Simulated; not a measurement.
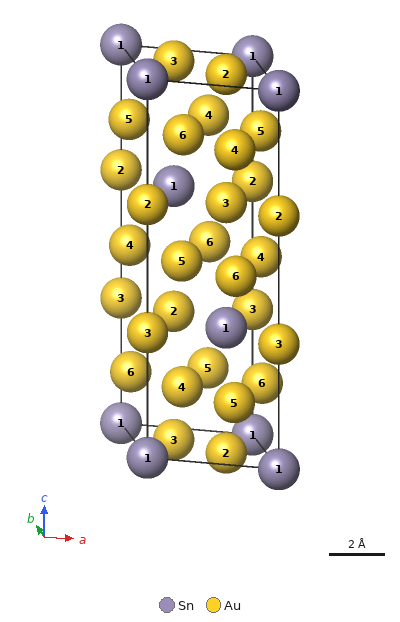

The starting structure (spheres-only view of the cell 3 times as large as that of the calculation, set on its symmetry axes, seen slightly off an axis; atoms are numbered from 1 in the order of the input). An atom can appear more than once, as a periodic image.

**Geometry relaxation, with input and output: SnAu$_{5}$ (part 1 of 3)**

- system: SnAu$_{5}$ (R32, 6 atoms in the cell)
- method: DFT r2SCAN, scalar-relativistic, plane waves, PAW, no spin polarisation

The structure derives from an entry of the Crystallography Open Database. It belongs to a series of runs on one base structure; here: relaxed kmesh: [6, 6, 6] Gamma-centred. Figures and captions count atoms from 1; the log counts them from 0 in places.

## Input
```yaml
crystal:
  lattice:
    - [2.5459997064, 1.4699336158, 4.77767]
    - [-2.5459997064, 1.4699336158, 4.77767]
    - [0.0, -2.9398672317, 4.77767]
  atoms:
    - { symbol: Sn, position: [0.0, 0.0, 0.0] }
    - { symbol: Au, position: [0.6693, 0.6693, 0.6693] }
    - { symbol: Au, position: [0.3307, 0.3307, 0.3307] }
    - { symbol: Au, position: [0.5, 0.17365, 0.82635] }
    - { symbol: Au, position: [0.82635, 0.5, 0.17365] }
    - { symbol: Au, position: [0.17365, 0.82635, 0.5] }
basis:
  ecutwfc: 500
kpoints:
  mp_grid: { grid: [6, 6, 6] }
hamiltonian:
  xc: r2scan
scf:
  occupations: { method: gaussian, width: 0.1 }
output:
  forces: true
  stress: true
  eigenvalues: true
relax:
  adjacent_minimum: "off"
  f_tol: 0.01
  max_steps: 60
  cell: { stress_tol: 0.05 }
```

Launch command:
```bash
dft run input.yaml --threads 1 --pin off --max-ram 2560MiB --backend cpu --events-out ev --progress --plain --runs-dir out
```

## What the program printed
```
Engine: dft, x86_64-unknown-linux-gnu
Pseudopotentials: kind: paw
Pseudopotential: Sn, paw, valence charge 14, recommended cutoff 500 eV (meta_gga), Sn.paw
Pseudopotential: Au, paw, valence charge 19, recommended cutoff 500 eV (meta_gga), Au.paw
Functional definition: r2SCAN
  parameter k0 = 0.174
  parameter k1 = 0.065
  parameter a1 = 4.9479
  exchange = r2scan_x(k0 = k0, k1 = k1, a1 = a1)
  correlation = r2scan_c
Crystal: 6 atoms, lattice volume = 107.281 Å³
Basis set: ecut = 500 eV, 2711 PW (Γ), exchange–correlation on 180×180×180 points (64 copies of the dense FFT grid, shifted against one another)
Bands: 66, of which v1, the nominal top of the filled ones, is band 55 counted from 1 (54 counted from 0)
Symmetry: 6 space group operations
Space group: R32 (ITA 155), of the structure as read, at distance tolerance 4.8e-5 Å
k-points: 32 of 216 (time reversal used)
Non-local potential: Sn, projectors of the file, l = 0: 2, l = 1: 2, l = 2: 2, l = 3: 2
Non-local potential: Au, projectors of the file, l = 0: 3, l = 1: 2, l = 2: 2, l = 3: 1
PAW form: soft (Blöchl's): semilocal exchange-correlation on the pseudo side does not see the compensation charge
PAW frozen core: Sn, regenerated for the run's functional (the file was generated under x = pbe(κ = 0.804, μ = 0.2195149727645171), c = pbe(β = 0.06672455060314922))
PAW frozen core: Au, regenerated for the run's functional (the file was generated under x = pbe(κ = 0.804, μ = 0.2195149727645171), c = pbe(β = 0.06672455060314922))
PAW one-centre angular grid: Sn, 590 points (default); XC on 249 of its mesh's 2787 points in the sphere
PAW one-centre angular grid: Au, 590 points (default); XC on 160 Gauss nodes
Initial density: superposition of atomic densities (neutral atoms: chi_scale 0, normalization atom), corrected by the library's trained network
Initial wavefunctions: pseudopotential atomic-orbital guess
Functional: x = r2scan, c = r2scan; τ floored in thin density (d = 2e-4 eV/Å³)
SCF iter   1: F=—  HF=-71856.177111 eV  |F-HF|=—  |Δ(HF+E_count)|=         —  Δρ=1.43e-2  dr2=2.59e-1  dr2_τ=2.15e-2  ethr=1.77e-3  ⟨swp⟩=6.2  Hψ=7495  notcnv=0  defer=31
preconditioner: auto → Kerker (q_TF=auto, 2.736 Å⁻¹)  [metal: Δε(μ)=0.020 eV  Ē_g=13.249 eV  σ=0.100 eV  W_gap=0.11  n_scr=34 (ndim 8)  ℏωp=29.8 eV  f_vac=0.000  D(μ)=3.07/eV (n_scr^D=20)]
SCF iter   2: F=—  HF=-71856.138915 eV  |F-HF|=—  |Δ(HF+E_count)|=   3.82e-2  Δρ=5.70e-3  dr2=4.30e-2  dr2_τ=5.69e-3  ethr=2.38e-4  ⟨swp⟩=2.2  Hψ=3299  notcnv=0  defer=150
SCF iter   3: F=—  HF=-71856.137434 eV  |F-HF|=—  |Δ(HF+E_count)|=   1.48e-3  Δρ=1.96e-3  dr2=4.32e-3  dr2_τ=1.56e-4  ethr=3.94e-5  ⟨swp⟩=2.0  Hψ=2776  notcnv=0  defer=150
SCF iter   4: F=—  HF=-71856.138392 eV  |F-HF|=—  |Δ(HF+E_count)|=   9.57e-4  Δρ=5.67e-4  dr2=2.73e-4  dr2_τ=1.58e-5  ethr=3.96e-6  ⟨swp⟩=2.1  Hψ=3636  notcnv=0  defer=150
SCF iter   5: F=—  HF=-71856.138511 eV  |F-HF|=—  |Δ(HF+E_count)|=   1.19e-4  Δρ=1.67e-4  dr2=4.34e-5  dr2_τ=2.52e-6  ethr=2.50e-7  ⟨swp⟩=2.0  Hψ=2895  notcnv=0  defer=150
SCF iter   6: F=—  HF=-71856.138722 eV  |F-HF|=—  |Δ(HF+E_count)|=   2.11e-4  Δρ=4.56e-5  dr2=3.09e-6  dr2_τ=2.81e-7  ethr=3.99e-8  ⟨swp⟩=2.0  Hψ=2896  notcnv=0  defer=150
SCF iter   7: F=—  HF=-71856.138723 eV  |F-HF|=—  |Δ(HF+E_count)|=   1.07e-6  Δρ=1.83e-5  dr2=4.63e-7  dr2_τ=2.75e-8  ethr=2.83e-9  ⟨swp⟩=2.0  Hψ=2898  notcnv=0  defer=150
SCF iter   8: F=-71856.138723 eV  HF=-71856.138723 eV  |F-HF|=2.33e-8  |Δ(HF+E_count)|=   1.48e-7  Δρ=5.95e-6  dr2=5.81e-8  dr2_τ=2.52e-9  ethr=9.17e-11  ⟨swp⟩=10.6  Hψ=9543  notcnv=0
SCF 1 converged in 8 iterations: F = -71856.138723 eV  dr2 = 5.81e-8
  greatest PAW one-centre occupation: 1.003 electrons in one spin orbital (limit 2), on the Au atom at site 2 (counted from 0), in its partial waves of l = 0
relax step   1: F+E_penalty+E_count = -71856.13872277 eV  Δ(F+E_penalty+E_count) = +0.000e0 eV  max|allowed force component| = 8.702e-2 eV/Å  Δτ_max = 0.0000 Å  P = +4.285 GPa  Ω = 107.281 Å³  (8 SCF iters, dr2 threshold 1.00e-7 eV, accepted)
Crystal: 6 atoms, lattice volume = 118.233 Å³
Basis set: ecut = 500 eV, 2999 PW (Γ), exchange–correlation on 180×180×180 points (64 copies of the dense FFT grid, shifted against one another)
Initial density: handed on by an earlier stage of this run
Initial wavefunctions: those handed on with the density
iter 1 solved again at ethr=2.96e-4 eV; its pass at ethr=3.10e-3 eV (dr2=3.22e-1 eV) is discarded
SCF iter   1: F=—  HF=-71854.347149 eV  |F-HF|=—  |Δ(HF+E_count)|=         —  Δρ=1.40e-2  dr2=3.35e-1  dr2_τ=1.50e0  ethr=2.96e-4  ⟨swp⟩=2.1  Hψ=9039  notcnv=0
preconditioner: auto → Kerker (q_TF=auto, 2.692 Å⁻¹)  [metal: Δε(μ)=0.024 eV  Ē_g=12.436 eV  σ=0.100 eV  W_gap=0.13  n_scr=34 (ndim 8)  ℏωp=28.4 eV  f_vac=0.000  D(μ)=3.74/eV (n_scr^D=26)]
SCF iter   2: F=—  HF=-71855.994037 eV  |F-HF|=—  |Δ(HF+E_count)|=    1.65e0  Δρ=4.79e-3  dr2=3.02e-2  dr2_τ=1.35e-2  ethr=2.96e-4  ⟨swp⟩=2.1  Hψ=3969  notcnv=0
SCF iter   3: F=—  HF=-71855.996861 eV  |F-HF|=—  |Δ(HF+E_count)|=   2.82e-3  Δρ=2.83e-3  dr2=1.55e-2  dr2_τ=4.89e-4  ethr=2.77e-5  ⟨swp⟩=1.0  Hψ=2432  notcnv=0  defer=1
SCF iter   4: F=—  HF=-71855.995693 eV  |F-HF|=—  |Δ(HF+E_count)|=   1.17e-3  Δρ=7.45e-4  dr2=1.85e-3  dr2_τ=4.19e-5  ethr=1.42e-5  ⟨swp⟩=2.0  Hψ=2897  notcnv=0  defer=1
SCF iter   5: F=—  HF=-71855.995353 eV  |F-HF|=—  |Δ(HF+E_count)|=   3.39e-4  Δρ=2.91e-4  dr2=1.34e-4  dr2_τ=6.54e-6  ethr=1.70e-6  ⟨swp⟩=2.0  Hψ=2897  notcnv=0  defer=1
SCF iter   6: F=—  HF=-71855.995560 eV  |F-HF|=—  |Δ(HF+E_count)|=   2.07e-4  Δρ=7.57e-5  dr2=7.55e-6  dr2_τ=3.95e-7  ethr=1.23e-7  ⟨swp⟩=2.0  Hψ=3056  notcnv=0  defer=1
SCF iter   7: F=—  HF=-71855.995562 eV  |F-HF|=—  |Δ(HF+E_count)|=   2.61e-6  Δρ=2.29e-5  dr2=9.62e-7  dr2_τ=3.21e-8  ethr=6.93e-9  ⟨swp⟩=2.0  Hψ=3058  notcnv=0  defer=1
SCF iter   8: F=-71855.995563 eV  HF=-71855.995563 eV  |F-HF|=1.47e-7  |Δ(HF+E_count)|=   3.40e-7  Δρ=1.42e-5  dr2=2.23e-7  dr2_τ=1.77e-8  ethr=5.50e-10  ⟨swp⟩=9.1  Hψ=9398  notcnv=0
SCF 2 converged in 8 iterations: F = -71855.995563 eV  dr2 = 2.23e-7
relax step   2: F+E_penalty+E_count = -71855.99556260 eV  Δ(F+E_penalty+E_count) = +1.432e-1 eV  max|allowed force component| = 7.339e-2 eV/Å  Δτ_max = 0.0086 Å  P = -7.182 GPa  Ω = 118.233 Å³  energy of the carried Pulay correction = -4.595e-3 eV  (8 SCF iters, dr2 threshold 6.00e-7 eV, rejected (line search))
Crystal: 6 atoms, lattice volume = 111.226 Å³
Basis set: ecut = 500 eV, 2843 PW (Γ), exchange–correlation on 180×180×180 points (64 copies of the dense FFT grid, shifted against one another)
iter 1 solved again at ethr=8.28e-5 eV; its pass at ethr=3.10e-3 eV (dr2=9.03e-2 eV) is discarded
SCF iter   1: F=—  HF=-71855.531536 eV  |F-HF|=—  |Δ(HF+E_count)|=         —  Δρ=7.54e-3  dr2=9.30e-2  dr2_τ=5.44e-1  ethr=8.28e-5  ⟨swp⟩=1.4  Hψ=8841  notcnv=0
preconditioner: auto → Kerker (q_TF=auto, 2.719 Å⁻¹)  [metal: Δε(μ)=0.006 eV  Ē_g=12.844 eV  σ=0.100 eV  W_gap=0.03  n_scr=34 (ndim 8)  ℏωp=29.2 eV  f_vac=0.000  D(μ)=3.71/eV (n_scr^D=26)]
SCF iter   2: F=—  HF=-71856.182391 eV  |F-HF|=—  |Δ(HF+E_count)|=   6.51e-1  Δρ=2.14e-3  dr2=8.66e-3  dr2_τ=2.38e-3  ethr=8.28e-5  ⟨swp⟩=2.0  Hψ=3484  notcnv=0
SCF iter   3: F=—  HF=-71856.183114 eV  |F-HF|=—  |Δ(HF+E_count)|=   7.23e-4  Δρ=1.34e-3  dr2=4.24e-3  dr2_τ=8.72e-5  ethr=7.95e-6  ⟨swp⟩=1.0  Hψ=2422  notcnv=0
SCF iter   4: F=—  HF=-71856.182548 eV  |F-HF|=—  |Δ(HF+E_count)|=   5.66e-4  Δρ=2.29e-4  dr2=1.26e-4  dr2_τ=2.92e-6  ethr=3.89e-6  ⟨swp⟩=2.0  Hψ=2901  notcnv=0
SCF iter   5: F=—  HF=-71856.182548 eV  |F-HF|=—  |Δ(HF+E_count)|=   2.46e-7  Δρ=7.93e-5  dr2=9.40e-6  dr2_τ=5.99e-7  ethr=1.15e-7  ⟨swp⟩=2.0  Hψ=3064  notcnv=0
SCF iter   6: F=—  HF=-71856.182743 eV  |F-HF|=—  |Δ(HF+E_count)|=   1.94e-4  Δρ=3.41e-5  dr2=1.65e-6  dr2_τ=5.10e-8  ethr=8.62e-9  ⟨swp⟩=2.0  Hψ=3062  notcnv=0
SCF iter   7: F=—  HF=-71856.182743 eV  |F-HF|=—  |Δ(HF+E_count)|=   8.90e-7  Δρ=9.75e-6  dr2=1.44e-7  dr2_τ=6.87e-9  ethr=1.51e-9  ⟨swp⟩=2.0  Hψ=2902  notcnv=0
SCF iter   8: F=—  HF=-71856.182743 eV  |F-HF|=—  |Δ(HF+E_count)|=   5.61e-8  Δρ=2.91e-6  dr2=1.06e-8  dr2_τ=1.08e-9  ethr=1.33e-10  ⟨swp⟩=2.0  Hψ=2902  notcnv=0
SCF iter   9: F=—  HF=-71856.182743 eV  |F-HF|=—  |Δ(HF+E_count)|=   2.36e-9  Δρ=8.30e-7  dr2=1.41e-9  dr2_τ=1.33e-10  ethr=9.70e-12  ⟨swp⟩=2.0  Hψ=3242  notcnv=0
SCF iter  10: F=—  HF=-71856.182743 eV  |F-HF|=—  |Δ(HF+E_count)|=  5.38e-10  Δρ=3.88e-7  dr2=2.30e-10  dr2_τ=1.11e-11  ethr=1.29e-12  ⟨swp⟩=2.0  Hψ=2902  notcnv=0
SCF iter  11: F=-71856.182743 eV  HF=-71856.182743 eV  |F-HF|=1.46e-11  |Δ(HF+E_count)|=  1.02e-10  Δρ=1.68e-7  dr2=4.44e-11  dr2_τ=7.09e-12  ethr=1.00e-12  ⟨swp⟩=9.5  Hψ=9412  notcnv=0
SCF 3 converged in 11 iterations: F = -71856.182743 eV  dr2 = 4.44e-11
relax step   3: F+E_penalty+E_count = -71856.18274349 eV  Δ(F+E_penalty+E_count) = -4.402e-2 eV  max|allowed force component| = 6.681e-3 eV/Å  Δτ_max = 0.0039 Å  P = -0.785 GPa  Ω = 111.226 Å³  energy of the carried Pulay correction = -1.708e-3 eV  (11 SCF iters, accepted)
Crystal: 6 atoms, lattice volume = 110.939 Å³
Basis set: ecut = 500 eV, 2825 PW (Γ), exchange–correlation on 180×180×180 points (64 copies of the dense FFT grid, shifted against one another)
iter 1 solved again at ethr=3.84e-7 eV; its pass at ethr=3.10e-3 eV (dr2=4.19e-4 eV) is discarded
SCF iter   1: F=—  HF=-71856.180886 eV  |F-HF|=—  |Δ(HF+E_count)|=         —  Δρ=7.63e-4  dr2=3.61e-4  dr2_τ=8.00e-3  ethr=3.84e-7  ⟨swp⟩=2.8  Hψ=10276  notcnv=0
preconditioner: auto → Kerker (q_TF=auto, 2.720 Å⁻¹)  [metal: Δε(μ)=0.001 eV  Ē_g=12.886 eV  σ=0.100 eV  W_gap=0.01  n_scr=34 (ndim 8)  ℏωp=29.3 eV  f_vac=0.000  D(μ)=3.55/eV (n_scr^D=20)]
SCF iter   2: F=—  HF=-71856.189152 eV  |F-HF|=—  |Δ(HF+E_count)|=   8.27e-3  Δρ=4.78e-4  dr2=1.44e-4  dr2_τ=1.06e-5  ethr=3.31e-7  ⟨swp⟩=2.0  Hψ=3864  notcnv=0
SCF iter   3: F=—  HF=-71856.189168 eV  |F-HF|=—  |Δ(HF+E_count)|=   1.57e-5  Δρ=2.54e-4  dr2=4.37e-5  dr2_τ=2.79e-6  ethr=1.32e-7  ⟨swp⟩=2.0  Hψ=2567  notcnv=0
SCF iter   4: F=—  HF=-71856.189179 eV  |F-HF|=—  |Δ(HF+E_count)|=   1.12e-5  Δρ=2.82e-5  dr2=6.67e-7  dr2_τ=9.31e-8  ethr=4.01e-8  ⟨swp⟩=2.0  Hψ=3056  notcnv=0
SCF iter   5: F=-71856.189180 eV  HF=-71856.189180 eV  |F-HF|=6.23e-8  |Δ(HF+E_count)|=   5.89e-7  Δρ=1.02e-5  dr2=1.30e-7  dr2_τ=8.50e-9  ethr=5.50e-10  ⟨swp⟩=6.2  Hψ=8474  notcnv=0
SCF 4 converged in 5 iterations: F = -71856.189180 eV  dr2 = 1.30e-7
relax step   4: F+E_penalty+E_count = -71856.18917963 eV  Δ(F+E_penalty+E_count) = -6.436e-3 eV  max|allowed force component| = 9.508e-3 eV/Å  Δτ_max = 0.0015 Å  P = -0.448 GPa  Ω = 110.939 Å³  energy of the carried Pulay correction = -1.586e-3 eV  (5 SCF iters, dr2 threshold 6.00e-7 eV, accepted)
Crystal: 6 atoms, lattice volume = 110.877 Å³
iter 1 solved again at ethr=2.59e-7 eV; its pass at ethr=3.10e-3 eV (dr2=2.83e-4 eV) is discarded
SCF iter   1: F=—  HF=-71856.187650 eV  |F-HF|=—  |Δ(HF+E_count)|=         —  Δρ=7.58e-4  dr2=2.80e-4  dr2_τ=9.50e-3  ethr=2.59e-7  ⟨swp⟩=2.4  Hψ=10308  notcnv=0
preconditioner: auto → Kerker (q_TF=auto, 2.721 Å⁻¹)  [metal: Δε(μ)=0.079 eV  Ē_g=12.906 eV  σ=0.100 eV  W_gap=0.38  n_scr=34 (ndim 8)  ℏωp=29.3 eV  f_vac=0.000  D(μ)=2.84/eV (n_scr^D=14)]
SCF iter   2: F=—  HF=-71856.197341 eV  |F-HF|=—  |Δ(HF+E_count)|=   9.69e-3  Δρ=4.95e-4  dr2=1.52e-4  dr2_τ=6.15e-6  ethr=2.56e-7  ⟨swp⟩=2.1  Hψ=3866  notcnv=0
SCF iter   3: F=—  HF=-71856.197362 eV  |F-HF|=—  |Δ(HF+E_count)|=   2.03e-5  Δρ=2.37e-4  dr2=3.84e-5  dr2_τ=2.55e-6  ethr=1.39e-7  ⟨swp⟩=2.2  Hψ=2815  notcnv=0
SCF iter   4: F=—  HF=-71856.197374 eV  |F-HF|=—  |Δ(HF+E_count)|=   1.20e-5  Δρ=3.01e-5  dr2=1.03e-6  dr2_τ=6.21e-8  ethr=3.53e-8  ⟨swp⟩=2.0  Hψ=3055  notcnv=0
SCF iter   5: F=-71856.197374 eV  HF=-71856.197374 eV  |F-HF|=3.15e-8  |Δ(HF+E_count)|=   6.00e-7  Δρ=9.92e-6  dr2=1.27e-7  dr2_τ=1.07e-8  ethr=5.50e-10  ⟨swp⟩=6.4  Hψ=8513  notcnv=0
SCF 5 converged in 5 iterations: F = -71856.197374 eV  dr2 = 1.27e-7
relax step   5: F+E_penalty+E_count = -71856.19737437 eV  Δ(F+E_penalty+E_count) = -8.195e-3 eV  max|allowed force component| = 1.582e-2 eV/Å  Δτ_max = 0.0010 Å  P = -0.348 GPa  Ω = 110.877 Å³  energy of the carried Pulay correction = -1.559e-3 eV  (5 SCF iters, dr2 threshold 6.00e-7 eV, accepted)
Crystal: 6 atoms, lattice volume = 110.056 Å³
Basis set: ecut = 500 eV, 2783 PW (Γ), exchange–correlation on 180×180×180 points (64 copies of the dense FFT grid, shifted against one another)
iter 1 solved again at ethr=7.63e-6 eV; its pass at ethr=3.10e-3 eV (dr2=8.32e-3 eV) is discarded
```

The r2SCAN cell relaxation behind this (6 atoms in its input) took 13 min of wall time on one thread of Intel Xeon at 2.5 GHz (Skylake/Cascade Lake), with a peak memory of 0.86 GiB. The host was shared, and the program was a development build.
